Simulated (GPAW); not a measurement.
# Bands by layer and vacuum level of bilayer BN

How far below the vacuum do the levels of bilayer BN lie, and where along the normal do they sit?

Main program and level: GPAW 26.7.0; DFT, PBEsol, PAW datasets of GPAW, plane waves, scalar-relativistic.

The database entry behind the starting cell differs from later determinations by our own check (about 0.3 % short, minor phase), so it need not match the best structure at ambient conditions.

**1. Starting point**

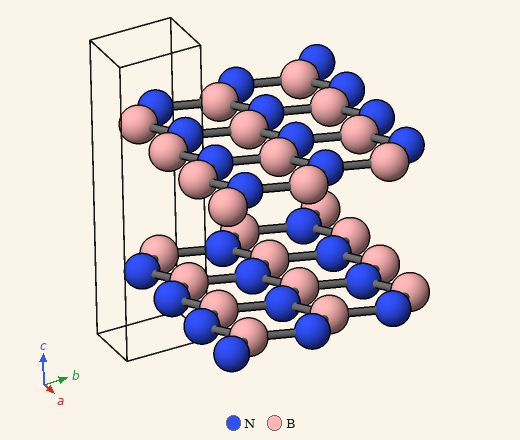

The starting structure, seen slightly off an axis (nitrogen blue, boron pink). 4×3×1 cells are drawn.

Structure file:

```xyz
4
Lattice="2.4982 0.0000 0.0000 -1.2491 2.1635 0.0000 0.0000 0.0000 6.6357" Properties=species:S:1:pos:R:3 pbc="T T T"
N     1.2491    0.7212    1.6589
N     0.0000    1.4424    4.9768
B     1.2491    0.7212    4.9768
B     0.0000    1.4424    1.6589
```

**2. The crystal that the slab is cut from**

The crystal itself, as given and without relaxation, is the reference for what the surface changes.

run.py

```python
import json
import numpy as np
from ase import Atoms
from ase.parallel import paropen
from gpaw import GPAW, PW, FermiDirac, Mixer, MixerDif, setup_paths

setup_paths.insert(0, '.')
atoms = Atoms(['N', 'N', 'B', 'B'],
              cell=[[2.49824, 0.0, 0.0], [-1.24912, 2.163539, 0.0], [0.0, 0.0, 6.6357]],
              scaled_positions=[[0.666667, 0.333333, 0.25], [0.333333, 0.666667, 0.75], [0.666667, 0.333333, 0.75], [0.333333, 0.666667, 0.25]],
              pbc=(True, True, True))
params = dict(mode=PW(500),
              xc='PBEsol',
              kpts={'size': (12, 12, 4), 'gamma': True},
              occupations=FermiDirac(0.02),
              nbands=-12,
              maxiter=200,
              txt='gs.txt')
atoms.calc = calc = GPAW(**params)
atoms.get_potential_energy()
ef = calc.get_fermi_level()
nk, ns = len(calc.get_ibz_k_points()), calc.get_number_of_spins()
out = dict(free=atoms.get_potential_energy(force_consistent=True), ef=ef, nel=calc.get_number_of_electrons(), cell=atoms.cell[:], frac=atoms.get_scaled_positions(wrap=False),
           eig=[[calc.get_eigenvalues(k, s) for k in range(nk)] for s in range(ns)], forces=atoms.get_forces(apply_constraint=False))
out['site_potential'] = calc.get_atomic_electrostatic_potentials()
dense = calc.fixed_density(kpts={'size': (18, 18, 6), 'gamma': True}, txt='dos.txt')
out['eig_dense'] = [[dense.get_eigenvalues(k, s) for k in range(len(dense.get_ibz_k_points()))] for s in range(ns)]
dos = dense.dos(shift_fermi_level=False)
e = ef + np.arange(-30, 12, 0.05)
out['e'], out['dos'] = e - ef, dos.raw_dos(e, width=0.1)
with paropen('out.json', 'w') as f:
    json.dump(out, f, default=lambda a: a.tolist())
```

Launch:

```sh
$ gpaw-setup -f PBEsol N > setup.log
$ gpaw-setup -f PBEsol B > setup.log
$ OMP_NUM_THREADS=1 mpirun -n 4 gpaw python run.py > run.log
```

Numbers of over 12 decimals in the logs are rounded to 6 here.

The log of the run:

```text
__  _  _
 | _ |_)|_||  |
 |__||  | ||/\| - 26.7.0

units:  Angstrom and eV
cores:  4
OpenMP: True

Versions:

Paths:

Git-hashes:

OMP_NUM_THREADS: 1

Environment variables:
  GPAW_CPUPY:          False
  GPAW_DEBUG:          False
  GPAW_MPI_BACKEND:    cgpaw
  GPAW_MPI_OPTIONS:    None
  GPAW_NO_C_EXTENSION: False
  GPAW_NO_GPU_MPI:     False
  GPAW_TRACE:          False
  GPAW_USE_GPUS:       False

Input parameters:
  mode=PW(ecut=500.0),
  kpts=MonkhorstPack(size=(12, 12, 4), gamma=True),
  maxiter=200,
  nbands=-12,
  occupations=Occupations(name='fermi-dirac', width=0.02, fixmagmom=False),
  xc=XC(name='PBEsol')

Diagonalizing LCAO Hamiltonian
Converting LCAO to pw mode

        N B

        B N

Atoms  # Å, Bohr magnetons
|   | symbol |         x |        y |        z |    initial magnetic moments |
|---|--------|-----------|----------|----------|-----------------------------|
| 0 |      N |  1.249121 | 0.721179 | 1.658925 | ( 0.0000,  0.0000,  0.0000) |
| 1 |      N | -0.000001 | 1.442360 | 4.976775 | ( 0.0000,  0.0000,  0.0000) |
| 2 |      B |  1.249121 | 0.721179 | 4.976775 | ( 0.0000,  0.0000,  0.0000) |
| 3 |      B | -0.000001 | 1.442360 | 1.658925 | ( 0.0000,  0.0000,  0.0000) |

Unit cell  # Å
| periodic |         x |        y |        z |  lengths |     angles |
|----------|-----------|----------|----------|----------|------------|
|      yes |  2.498240 | 0.000000 | 0.000000 | 2.498240 |  90.000000 |
|      yes | -1.249120 | 2.163539 | 0.000000 | 2.498240 |  90.000000 |
|      yes |  0.000000 | 0.000000 | 6.635700 | 6.635700 | 120.000003 |

Number of symmetries: 2
Symmetry operations  # r_c * U_cc + t_c -> r_c
|   | kind |            matrix            |
|---|------|------------------------------|
| 0 |  E   |  1, 0, 0,  0, 1, 0,  0, 0, 1 |
| 1 |  i   | -1, 0, 0,  0,-1, 0,  0, 0,-1 |

BZ-sampling:
  Number of BZ points: 576
  Number of IBZ points: 292

  Monkhorst-Pack size: [12, 12, 4]
  Monkhorst-Pack shift: [0.041667, 0.041667, 0.125]

K-points  # in reciprocal-cell coordinates
|     |                                coordinates |     weight |
|-----|--------------------------------------------|------------|
|   0 | ( -0.00000000,  -0.00000000,   0.00000000) | 0.00173611 |
|   1 | ( -0.00000000,  -0.00000000,   0.25000000) | 0.00347222 |
|   2 | ( -0.00000000,  -0.00000000,   0.50000000) | 0.00173611 |
|   3 | ( -0.00000000,   0.08333333,  -0.25000000) | 0.00347222 |
|   4 | ( -0.00000000,   0.08333333,   0.00000000) | 0.00347222 |
|   5 | ( -0.00000000,   0.08333333,   0.25000000) | 0.00347222 |
|   6 | ( -0.00000000,   0.08333333,   0.50000000) | 0.00347222 |
|   7 | ( -0.00000000,   0.16666667,  -0.25000000) | 0.00347222 |
|   8 | ( -0.00000000,   0.16666667,   0.00000000) | 0.00347222 |
|   9 | ( -0.00000000,   0.16666667,   0.25000000) | 0.00347222 |
| ... |                                            |            |
| 291 | (  0.50000000,   0.50000000,   0.50000000) | 0.00173611 |

Plane wave coefficients: 938
Cutoff: 500.0 eV

Spin-components: 1 (collinear spins)
Bands:           20
Projectors:      20
Spin-degeneracy: 2
Datatype:        complex128

  Storage: CPU
  Wave functions: 82_507_520 bytes (20_626_880 per core)
  Projectors: 94_883_648 bytes (23_720_912 per core)

Parallelization:
  kpt:    4
  domain: 1
  band:   1

Density:
  Valence electrons: 16.0
  Components: 1
  Grid points: [14 14 35]
  Charge: 0.0  # |e|

Potential:
  Grid points: [14 14 35]

species:
  N:
    name:    Nitrogen
    Z:       7.0
    valence: 5
    core:    2
    charge:  0.0  # [|e|]
    compensation charges:
      type: gauss
      rc: 0.18  # [Å]
      lmax: 2
    cutoffs:
      filter: 1.11  # [Å]
      core: 0.96  # [Å]
    projectors
    | kind |    occ | energy [eV] | rcut [Å] |
    |------|--------|-------------|----------|
    |   2s |  2.000 |     -18.455 |    0.603 |
    |   2p |  3.000 |      -7.035 |    0.529 |
    |    s |        |       8.756 |    0.603 |
    |    p |        |      20.177 |    0.529 |
    |    d |        |       0.000 |    0.577 |

    Using partial waves for N as LCAO basis

  B:
    name:    Boron
    Z:       5.0
    valence: 3
    core:    2
    charge:  0.0  # [|e|]
    compensation charges:
      type: gauss
      rc: 0.20  # [Å]
      lmax: 2
    cutoffs:
      filter: 1.14  # [Å]
      core: 1.42  # [Å]
    projectors
    | kind |    occ | energy [eV] | rcut [Å] |
    |------|--------|-------------|----------|
    |   2s |  2.000 |      -9.361 |    0.635 |
    |   2p |  1.000 |      -3.555 |    0.635 |
    |    s |        |      17.850 |    0.635 |
    |    p |        |      23.657 |    0.635 |
    |    d |        |       0.000 |    0.635 |

    Using partial waves for B as LCAO basis

Reference energy: -4283.654871  # eV

eigensolver:
  PPCG
  Converge bands: occupied
  niter=2

density mixing:
  MSR1-Mixer
  Pratt-step length: 0.05
  Maximum mixing coefficient: 0.75
  Old densities: 10
  SVD Regularization: 0.005
  Good broyden scale: 1.0
  Trust region scale: 1.0
  Backstep threshold: 4.0
  History deletion threshold: 6.0
  Fourier metric: weight=20.0, sigma=0.015

occupation numbers:
  Fermi-Dirac:
    width: 0.0200  # eV

poisson solver:
  ecut: 4000.0  # eV

xc functional:
  name: PBEsol with 2 nearest neighbor stencil

Initialization done in: 1.209 s

convergence criteria:
- Maximum [total energy] change in last 3 cyles: 0.0005 eV / valence electron
- Maximum integral of absolute [dens]ity change: 0.0001 electrons / valence electron
- Maximum integral of absolute [eigenst]ate change: 4e-08 eV^2 / valence electron
maximum number of iterations: 200

SCF iterations
|iter     |     time |      energy | eigst |  dens |
|---------|----------|-------------|-------|-------|
|iter:   1|       0s |  -38.396305 | +0.44 |       |
|iter:   2|       1s |  -37.836991 | -1.41 | -0.66 |
|iter:   3|       2s |  -35.561023 | -1.01 | -0.71 |
|iter:   4|       2s |  -35.506574 | -2.51 | -1.34 |
|iter:   5|       3s |  -35.502221 | -3.25 | -1.74 |
|iter:   6|       4s |  -35.502304c| -4.75 | -2.36 |
|iter:   7|       5s |  -35.502306c| -6.45 | -3.49 |
|iter:   8|       5s |  -35.502307c| -7.78c| -4.01c|

Converged in 8 steps
SCF loop duration: 6.064 s (0.758 s/step)
Energy contributions relative to reference atoms: (reference = -4283.654871)

Energy contributions:
  Kinetic:          30.493491
  Coulomb:         -29.560363
  Zero:             -0.133525
  External:          0.000000
  Xc:              -36.301909
  Entropy:          -0.000000
  Spinorbit:         0.000000
  ----------------------------
  Free energy:     -35.502307
  Extrapolated:    -35.502307

dipole moment: (0.000001, 0.000002, 0.000006)  # |e|*Ang

Fermi level: 4.903
Eigenvalues  # (at kpt = [-0.000, -0.000, 0.000])
| band index |      eig [eV] | occ [0-2] |
|------------|---------------|-----------|
|          0 |       -13.882 |     2.000 |
|          1 |       -13.582 |     2.000 |
|          2 |        -2.312 |     2.000 |
|          3 |        -0.120 |     2.000 |
|          4 |         2.724 |     2.000 |
|          5 |         2.724 |     2.000 |
|          6 |         2.803 |     2.000 |
|          7 |         2.803 |     2.000 |
|          8 |         9.040 |     0.000 |
|          9 |        14.312 |     0.000 |
|         10 |        15.579 |     0.000 |
|         11 |        15.579 |     0.000 |
|         12 |        15.697 |     0.000 |
|         13 |        15.698 |     0.000 |
|         14 |        16.265 |     0.000 |
|         15 |        17.184 |     0.000 |
|        ... |               |           |
|         19 |        29.081 |     0.000 |

Gap: 4.153 eV
Transition (v -> c):
  (s=0, k=209, n=7, [0.33, 0.33, 0.50]) -> (s=0, k=23, n=8, [-0.00, 0.50, 0.00])
Direct/indirect transitions are different
Direct gap: 4.569 eV
Transition at: (s=0, k=209, n=7, [0.33, 0.33, 0.50])

Forces  # eV/Ang
|        x |        y |        z |
|----------|----------|----------|
| -0.00043 | -0.00003 |  0.03853 |  # N    0
|  0.00043 |  0.00003 | -0.03853 |  # N    1
| -0.00011 | -0.00022 | -0.00178 |  # B    2
|  0.00011 |  0.00022 |  0.00178 |  # B    3

Force computation time: 0.072  # s

timing:  # [seconds]
  Total:  22.526  # ━━━━━━━━━━━━━━━━━━━━━━━━━━━━━━━━━━━━━━━━━━━━━━━━━━━━━━━━━
  Init:    1.005  # ━━╸
  SCF:     6.064  # ━━━━━━━━━━━━━━━╸
  Forces:  0.072  #

Max RSS: 352.660  # MiB
```

It took 24 s on 4 MPI ranks of AMD EPYC 9R45, shared host.

This step gave:

```
free energy           : -35.50 eV
Fermi energy          : 4.903 eV
gap from the DOS mesh : 4.114 eV
```

The DOS has structure finer than the step of the table below, so its rows give means over 1 eV, whole bins alone (the curve runs from -19.1 to 7.99 eV). Peaks (eV: height): -14.7: 2.70, -5.8: 2.05, -4.6: 2.29, -4.2: 2.60, -3.9: 2.82, -3.2: 2.36, -2.6: 2.07.

DOS against E, zero at the valence-band maximum; means over each step:

```
E (eV)  DOS (states/eV/cell)
   -18                 0.224
   -17                 0.799
   -16                 0.926
   -15                  1.52
   -14                 0.533
   -13                     0
   -12                     0
   -11                     0
   -10                     0
    -9                 0.592
    -8                  1.23
    -7                 0.805
    -6                  1.16
    -5                  1.60
    -4                  2.05
    -3                  1.58
    -2                  1.42
    -1                  1.14
     0                 0.421
     1                     0
     2                     0
     3                     0
     4                 0.169
     5                  1.11
     6                 0.868
     7                 0.837
```

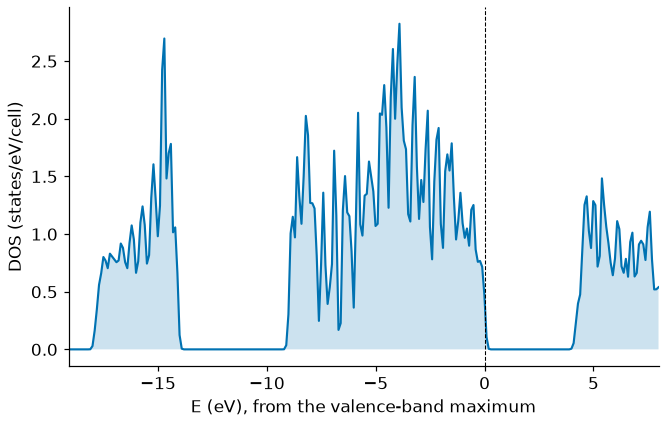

DOS, plotted against E.

[end of part 1 of 3]

[Logs are printed without paths, hosts, clocks, repeated set-up lines and the standing remarks that a program may print on its own settings, such as how far it seeks lower states.]

[Hosts, paths, dates, database ids (printed as entryN), source tags and the programs' standing remarks are cut or masked in the printed files.]

[Maps of the electrostatic potential energy from the unnamed code leave out the sawtooth potential of an applied field or a dipole correction, so their vacuum need not be flat; work functions include it.]
